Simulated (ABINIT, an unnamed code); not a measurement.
Two runs on GaN (F-43m).

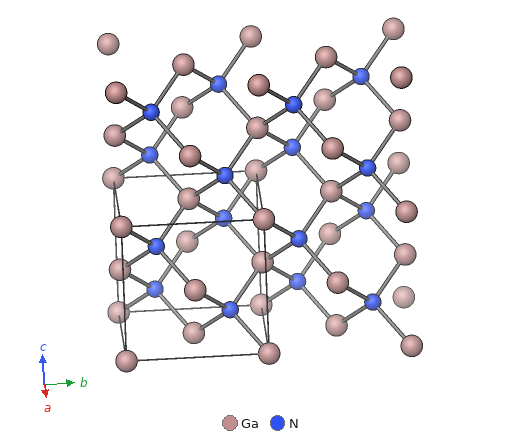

The structure (gallium pink, nitrogen blue). Bonds to atoms that aren't drawn are left out. 1×2×2 conventional cells are drawn. Some periodic images of atoms are drawn too.

```cif
data_structure
_symmetry_space_group_name_H-M 'P 1'
_symmetry_Int_Tables_number 1
_cell_length_a 3.1869
_cell_length_b 3.1869
_cell_length_c 3.1869
_cell_angle_alpha 60.000
_cell_angle_beta 60.000
_cell_angle_gamma 60.000
_cell_volume 22.89
loop_
_atom_site_label
_atom_site_type_symbol
_atom_site_fract_x
_atom_site_fract_y
_atom_site_fract_z
_atom_site_occupancy
Ga1 Ga 0.00000 0.00000 0.00000 1
N2 N 0.75000 0.75000 0.75000 1
```

The cell and positions are those that the Materials Project relaxed with its own functionals (PBE, PBE+U or r2SCAN), kept fixed. This is not the form that GaN usually takes at ambient conditions.

The first (ABINIT, G0W0 on LDA, norm-conserving files, 4×4×4 mesh, 36 bands, screening to 141.5 eV, Godby-Needs plasmon pole) moved the gap on the mesh from 1.77 eV to 2.25 eV.

Question: What gap does the second give (ABINIT, G0W0 on LDA, norm-conserving files, 4×4×4 mesh, 36 bands, screening to 141.5 eV, von der Linden-Horsch plasmon pole)?

2.18 eV, that is −0.06 eV from the first. These two treatments agree here; that need not hold for other pole counts or grids.

In the G0W0 run levels were corrected at 1 k point alone, so a gap called «on the mesh» is the least over those, and an edge elsewhere would be missed.

The 4×4×4 mesh is coarse for this cell, which bears on the long-range parts of exchange and screening.

Wall times in the study that this comes from, which may hold more runs than are used here (ABINIT, LDA, GaN, 2 atoms, cutoff 36 Ha), all on 1 thread of Arm Neoverse V1, shared host:

| run | k-mesh | bands | screening cutoff | frequencies | runs | wall time |
| --- | --- | --- | --- | --- | --- | --- |
| SCF | 8×8×8 | – | – | – | 1 | 23 s |
| states at fixed density | 4×4×4 | 83 | – | – | 1 | 26 s |
| screening | 4×4×4 | 36 | 5.2 Ha | plasmon pole | 1 | 11 s |
| G0W0 self-energy | 4×4×4 | 36 | 5.2 Ha | plasmon pole | 2 | 2.8 to 3.3 s each |

Each time is that of one step. Some steps read the files of earlier runs, which need not all be listed here.

[Paths, hosts, dates, memory and timing lines, banners, echoed tables and standing remarks are left out of the program output.]

[Logs are printed without paths, hosts, clocks, repeated set-up lines and the standing remarks that a program may print on its own settings, such as how far it seeks lower states.]

[Runs of the session that timed out or met a known fault of the program may be left out.]

[Hosts, paths, dates, database ids (printed as entryN), source tags and the programs' standing remarks are cut or masked in the printed files.]

[G0W0 gaps are taken among the corrected bands and points alone; a level outside them can change the order at an edge.]

[Where the unnamed code stands beside ABINIT at settings called matched, ABINIT's density can come from a denser mesh and the files from another edition; pairs whose starting gaps differed by over 0.03 eV were left out, so agreement reads better than it is.]
